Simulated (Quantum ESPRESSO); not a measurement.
## CrCl3: parallel and opposed starts

Wanted: the moments of CrCl3 and the energy of each order that was tried.

Calculated with Quantum ESPRESSO 7.5; PBE with U = 3.5 eV on Cr d (ortho-atomic projectors); plane waves with GBRV 1.5 PBE potentials, no spin-orbit coupling.

## (1) Set-up

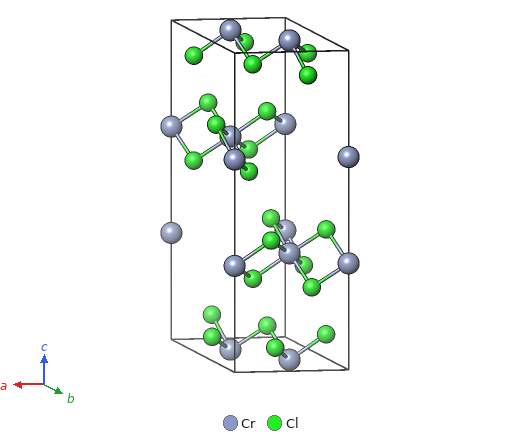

Start, viewed from a free direction; chromium light blue, chlorine green. This picture shows the conventional cell, with its axes. Bonds to atoms that aren't drawn are left out. Some periodic images of atoms are drawn too.

The cell comes from Materials Project 2023-11-01, a database of computed structures, and need not be the stable phase.

## (2) Start 1: ferro ++

The signs are those of the starting moments on the seeded atoms, the atoms that are given a moment.

Input file pw.in:

```
&CONTROL
  calculation = 'scf'
  prefix = 'pwscf'
  outdir = './tmp'
  pseudo_dir = './pseudo'
  disk_io = 'nowf'
/
&SYSTEM
  ibrav = 0
  celldm(1) = 8
  nat = 8
  ntyp = 2
  ecutwfc = 40
  ecutrho = 280
  nbnd = 50
  occupations = 'smearing'
  smearing = 'fd'
  degauss = 0.00367493
  nspin = 2
  starting_magnetization(1) = 0.2143
  starting_magnetization(2) = 0
/
&ELECTRONS
  conv_thr = 1.6d-08
  electron_maxstep = 150
  mixing_beta = 0.3
/
ATOMIC_SPECIES
Cr     51.9961 cr_pbe_v1.5.uspp.F.UPF
Cl     35.4500 cl_pbe_v1.4.uspp.F.UPF
CELL_PARAMETERS alat
   0.7081878643461    0.4088724541223    1.4082561263661
  -0.7081878643461    0.4088724541223    1.4082561263661
   0.0000000000000   -0.8177449082446    1.4082561263661
ATOMIC_POSITIONS crystal
Cr      0.3334694100    0.3334694100    0.3334694100
Cr      0.6665305900    0.6665305900    0.6665305900
Cl      0.7189922000    0.0743753200    0.4306540800
Cl      0.9256246800    0.5693459200    0.2810078000
Cl      0.0743753200    0.4306540800    0.7189922000
Cl      0.5693459200    0.2810078000    0.9256246800
Cl      0.2810078000    0.9256246800    0.5693459200
Cl      0.4306540800    0.7189922000    0.0743753200
K_POINTS automatic
6 6 6 0 0 0
HUBBARD {ortho-atomic}
U Cr-3d 3.5000
```

Started as:

```console
$ OMP_NUM_THREADS=1 mpirun -n 4 pw.x -nk 4 -in pw.in > pw.out
```

What it wrote:

```text
Program PWSCF v.7.5 starts

     Message from routine setup:
     using ibrav=0 with symmetry is DISCOURAGED, use correct ibrav instead

     K-points division:     npool     =       4
     Subspace diagonalization in iterative solution of the eigenvalue problem:

     G-vector sticks info
     --------------------
     sticks:   dense  smooth     PW     G-vecs:    dense   smooth      PW
     Sum        2957    1693    505                99037    42879    6913

     Using Slab Decomposition

     bravais-lattice index     =            0
     lattice parameter (alat)  =       8.0000  a.u.
     unit-cell volume          =    1252.6773 (a.u.)^3
     number of atoms/cell      =            8
     number of atomic types    =            2
     number of electrons       =        70.00
     number of Kohn-Sham states=           50
     kinetic-energy cutoff     =      40.0000  Ry
     charge density cutoff     =     280.0000  Ry
     scf convergence threshold =      1.6E-08
     mixing beta               =       0.3000
     number of iterations used =            8  plain     mixing
     Exchange-correlation=  SLA  PW   PBX  PBC
                           (   1   4   3   4   0   0   0)
     Hubbard projectors: ortho-atomic
     Hubbard parameters of DFT+U (Dudarev formulation) in eV:
     U(Cr-3d) =  3.5000

     Internal variables: lda_plus_u =T, lda_plus_u_kind = 0

     Internal variables: orbital_resolved =F, hub_pot_fix =F, apply_U = F

     celldm(1)=   8.000000  celldm(2)=   0.000000  celldm(3)=   0.000000
     celldm(4)=   0.000000  celldm(5)=   0.000000  celldm(6)=   0.000000

     crystal axes: (cart. coord. in units of alat)
               a(1) = (   0.708188   0.408872   1.408256 )
               a(2) = (  -0.708188   0.408872   1.408256 )
               a(3) = (   0.000000  -0.817745   1.408256 )

     reciprocal axes: (cart. coord. in units 2 pi/alat)
               b(1) = (  0.706027  0.407625  0.236699 )
               b(2) = ( -0.706027  0.407625  0.236699 )
               b(3) = ( -0.000000 -0.815250  0.236699 )

     PseudoPot. # 1 for Cr read from file:
     cr_pbe_v1.5.uspp.F.UPF
     Pseudo is Ultrasoft + core correction, Zval = 14.0
     Generated by new atomic code, or converted to UPF format
     Using radial grid of  857 points,  6 beta functions with:
                l(1) =   0
                l(2) =   0
                l(3) =   1
                l(4) =   1
                l(5) =   2
                l(6) =   2
     Q(r) pseudized with  8 coefficients,  rinner =    0.950   0.950   0.950
                                                       0.950   0.950

     PseudoPot. # 2 for Cl read from file:
     cl_pbe_v1.4.uspp.F.UPF
     Pseudo is Ultrasoft + core correction, Zval =  7.0
     Generated by new atomic code, or converted to UPF format
     Using radial grid of  909 points,  6 beta functions with:
                l(1) =   0
                l(2) =   0
                l(3) =   1
                l(4) =   1
                l(5) =   2
                l(6) =   2
     Q(r) pseudized with  8 coefficients,  rinner =    1.300   1.300   1.300
                                                       1.300   1.300

     atomic species   valence    mass     pseudopotential
     Cr               14.00    51.99610     Cr( 1.00)
     Cl                7.00    35.45000     Cl( 1.00)

     Starting magnetic structure
     atomic species   magnetization
     Cr              0.214
     Cl              0.000

      6 Sym. Ops., with inversion, found

   Cartesian axes

     site n.     atom                  positions (alat units)
         1        Cr     tau(   1) = (  -0.0000000   0.0000000   1.4088310  )
         2        Cr     tau(   2) = (  -0.0000000   0.0000000   2.8159374  )
         3        Cl     tau(   3) = (   0.4565099  -0.0277791   1.7237359  )
         4        Cl     tau(   4) = (   0.2523123   0.3814596   2.5010325  )
         5        Cl     tau(   5) = (  -0.2523123  -0.3814596   1.7237359  )
         6        Cl     tau(   6) = (   0.2041976  -0.4092387   2.5010325  )
         7        Cl     tau(   7) = (  -0.4565099   0.0277791   2.5010325  )
         8        Cl     tau(   8) = (  -0.2041976   0.4092387   1.7237359  )

     number of k points=    40  Fermi-Dirac smearing, width (Ry)=  0.0037
                       cart. coord. in units 2pi/alat
        k(    1) = (   0.0000000   0.0000000   0.0000000), wk =   0.0046296
        k(    2) = (  -0.0000000  -0.1358750   0.0394499), wk =   0.0277778
        k(    3) = (  -0.0000000  -0.2717501   0.0788998), wk =   0.0277778
        k(    4) = (   0.0000000   0.4076251  -0.1183497), wk =   0.0138889
        k(    5) = (  -0.1176712  -0.0679375   0.0788998), wk =   0.0277778
        [... 35 further k-points ...]

     Dense  grid:    99037 G-vectors     FFT dimensions: (  72,  72,  72)

     Smooth grid:    42879 G-vectors     FFT dimensions: (  54,  54,  54)

     Check: negative core charge=   -0.000003
     Generating pointlists ...
     new r_m :   0.2291 (alat units)  1.8324 (a.u.) for type    1
     new r_m :   0.2291 (alat units)  1.8324 (a.u.) for type    2

     Initial potential from superposition of free atoms

     starting charge      67.9999, renormalised to      70.0000

     negative rho (up, down):  4.766E-02 4.758E-02

     STARTING HUBBARD OCCUPATIONS:

     =================== HUBBARD OCCUPATIONS ===================
     ------------------------ ATOM    1 ------------------------
     Tr[ns(  1)] (up, down, total) =   3.40000  0.00000  3.40000
     Atomic magnetic moment for atom   1 =   3.40000
     [... lines left out ...]
     ------------------------ ATOM    2 ------------------------
     Tr[ns(  2)] (up, down, total) =   3.40000  0.00000  3.40000
     Atomic magnetic moment for atom   2 =   3.40000
     [... lines left out ...]
     Number of occupied Hubbard levels =    6.8000

     Atomic wfc used for Hubbard projectors are orthogonalized

     Starting wfcs are   44 randomized atomic wfcs +    6 random wfcs

     Self-consistent Calculation

     iteration #  1     ecut=    40.00 Ry     beta= 0.30
     Davidson diagonalization with overlap
     ethr =  1.00E-02,  avg # of iterations =  5.9

     =================== HUBBARD OCCUPATIONS ===================
     ------------------------ ATOM    1 ------------------------
     Tr[ns(  1)] (up, down, total) =   3.69214  0.41303  4.10516
     Atomic magnetic moment for atom   1 =   3.27911
     [... lines left out ...]
     ------------------------ ATOM    2 ------------------------
     Tr[ns(  2)] (up, down, total) =   3.69214  0.41303  4.10516
     Atomic magnetic moment for atom   2 =   3.27911
     [... lines left out ...]
     Number of occupied Hubbard levels =    8.2103

     Threshold (ethr) on eigenvalues was too large:
     Diagonalizing with lowered threshold

     Davidson diagonalization with overlap
     ethr =  5.00E-04,  avg # of iterations =  2.4

     negative rho (up, down):  4.626E-02 4.737E-02

     total energy              =    -551.06422614 Ry
     estimated scf accuracy    <       0.40712000 Ry

     total magnetization       =     6.00 Bohr mag/cell
     absolute magnetization    =     7.16 Bohr mag/cell

     iteration #  2     ecut=    40.00 Ry     beta= 0.30
     Davidson diagonalization with overlap
     ethr =  5.82E-04,  avg # of iterations =  2.3

     negative rho (up, down):  4.485E-02 4.832E-02

     total energy              =    -551.11710873 Ry
     estimated scf accuracy    <       0.08678457 Ry

     total magnetization       =     6.00 Bohr mag/cell
     absolute magnetization    =     7.03 Bohr mag/cell

     iteration #  3     ecut=    40.00 Ry     beta= 0.30
     Davidson diagonalization with overlap
     ethr =  1.24E-04,  avg # of iterations =  7.6

     negative rho (up, down):  4.405E-02 4.985E-02

     total energy              =    -551.13860534 Ry
     estimated scf accuracy    <       0.02255176 Ry

     total magnetization       =     6.00 Bohr mag/cell
     absolute magnetization    =     7.04 Bohr mag/cell

     [... further iterations left out ...]

     iteration # 11     ecut=    40.00 Ry     beta= 0.30
     Davidson diagonalization with overlap
     ethr =  2.21E-09,  avg # of iterations =  2.0

     negative rho (up, down):  4.332E-02 5.375E-02

     total energy              =    -551.14857213 Ry
     estimated scf accuracy    <       0.00000011 Ry

     total magnetization       =     6.00 Bohr mag/cell
     absolute magnetization    =     7.04 Bohr mag/cell

     iteration # 12     ecut=    40.00 Ry     beta= 0.30
     Davidson diagonalization with overlap
     ethr =  1.59E-10,  avg # of iterations =  3.1

     negative rho (up, down):  4.332E-02 5.374E-02

     total energy              =    -551.14857259 Ry
     estimated scf accuracy    <       0.00000004 Ry

     total magnetization       =     6.00 Bohr mag/cell
     absolute magnetization    =     7.04 Bohr mag/cell

     iteration # 13     ecut=    40.00 Ry     beta= 0.30
     Davidson diagonalization with overlap
     ethr =  5.58E-11,  avg # of iterations =  2.4

     negative rho (up, down):  4.332E-02 5.374E-02

     total energy              =    -551.14857282 Ry
     estimated scf accuracy    <       0.00000002 Ry

     total magnetization       =     6.00 Bohr mag/cell
     absolute magnetization    =     7.04 Bohr mag/cell

     iteration # 14     ecut=    40.00 Ry     beta= 0.30
     Davidson diagonalization with overlap
     ethr =  2.30E-11,  avg # of iterations =  2.0

     negative rho (up, down):  4.332E-02 5.374E-02

     Magnetic moment per site  (integrated on atomic sphere of radius R)
     atom   1 (R=0.229)  charge= 11.6873  magn=  2.8327
     atom   2 (R=0.229)  charge= 11.6873  magn=  2.8327
     atom   3 (R=0.229)  charge=  5.1232  magn= -0.0567
     atom   4 (R=0.229)  charge=  5.1232  magn= -0.0567
     atom   5 (R=0.229)  charge=  5.1232  magn= -0.0567
     atom   6 (R=0.229)  charge=  5.1232  magn= -0.0567
     atom   7 (R=0.229)  charge=  5.1232  magn= -0.0567
     atom   8 (R=0.229)  charge=  5.1232  magn= -0.0567

     End of self-consistent calculation

     =================== HUBBARD OCCUPATIONS ===================
     ------------------------ ATOM    1 ------------------------
     Tr[ns(  1)] (up, down, total) =   3.71716  0.52863  4.24579
     Atomic magnetic moment for atom   1 =   3.18853
     [... lines left out ...]
     ------------------------ ATOM    2 ------------------------
     Tr[ns(  2)] (up, down, total) =   3.71716  0.52863  4.24579
     Atomic magnetic moment for atom   2 =   3.18853
     [... lines left out ...]
     Number of occupied Hubbard levels =    8.4916

     [... lines left out ...]
     the Fermi energy is     4.1976 ev

!    total energy              =    -551.14857302 Ry
     estimated scf accuracy    <          2.6E-09 Ry
     smearing contrib. (-TS)   =      -0.00000000 Ry
     internal energy E=F+TS    =    -551.14857302 Ry

     The total energy is F=E-TS. E is the sum of the following terms:
     one-electron contribution =    -380.36795542 Ry
     hartree contribution      =     210.25228547 Ry
     xc contribution           =    -101.71814912 Ry
     ewald contribution        =    -279.55707599 Ry
     Hubbard energy            =       0.24232205 Ry

     total magnetization       =     6.00 Bohr mag/cell
     absolute magnetization    =     7.04 Bohr mag/cell

     convergence has been achieved in  14 iterations

=------------------------------------------------------------------------------=
   JOB DONE.
=------------------------------------------------------------------------------=
```

It took 2.5 min on 4 MPI ranks of Intel Xeon Platinum 8375C at 2.90GHz (Ice Lake), shared host; peak memory 1.3 GiB.

Spin moment in the atom's sphere by atom:

```
atom  spin moment in the atom's sphere (μB)
 Cr1                                   2.83
 Cr2                                   2.83
 Cl3                                  -0.06
 Cl4                                  -0.06
 Cl5                                  -0.06
 Cl6                                  -0.06
 Cl7                                  -0.06
 Cl8                                  -0.06
```

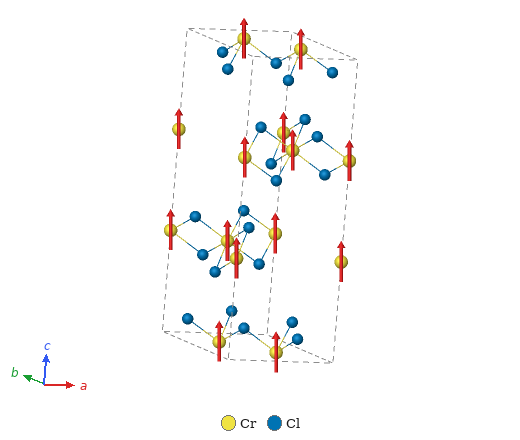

Spin moment in the atom's sphere as arrows, the longest 2.83 μB. Up and down stand for the sign. Arrows give size and sign along the axis of quantisation, drawn up and down the page. Bonds to atoms that aren't drawn are left out. Some periodic images of atoms are drawn too.

Read from the output:

- smearing term TS: 1.32e-11 eV
- magnetization: 6 μB
- absolute magnetization: 7.04 μB
- final state: ferromagnetic

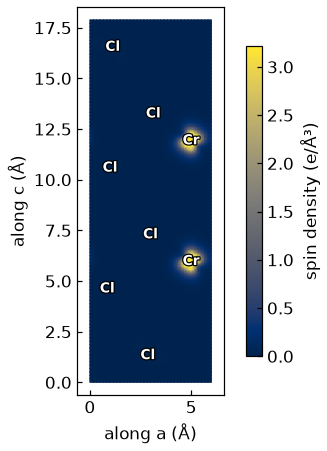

Spin density in the ac plane of the conventional cell at fractional y = 0.000, with atoms of Cr and Cl within 0.2 Å of it. The map starts off the cell's origin, so that atoms lie inside it.

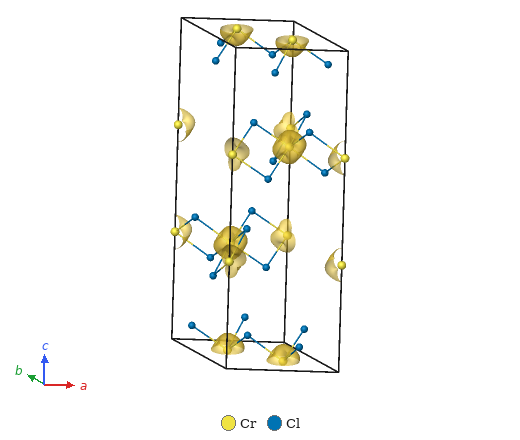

Surface of spin density = 0.25 e/Å³, which holds about 70 % of the integral of its size. Bonds to atoms that aren't drawn are left out.

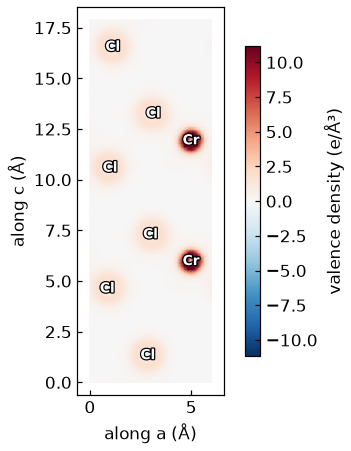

Valence density in the ac plane of the conventional cell at fractional y = 0.000, with atoms of Cr and Cl within 0.2 Å of it. It is the smooth field of the valence electrons, not physical close to the nuclei. The map starts off the cell's origin, so that atoms lie inside it.

(Part 1 of 2 ends here.)

[Logs and program files are shortened in this print: banners, set-up blocks, solver, clock and traceback lines can be left out without a mark of their own.]

[Logs are printed without paths, hosts, clocks, repeated set-up lines and the standing remarks that a program may print on its own settings, such as how far it seeks lower states.]

[Hosts, paths, dates, database ids (printed as entryN), source tags and the programs' standing remarks are cut or masked in the printed files.]

[Where a cell is said to come from a database of computed structures, the database is the Materials Project.]
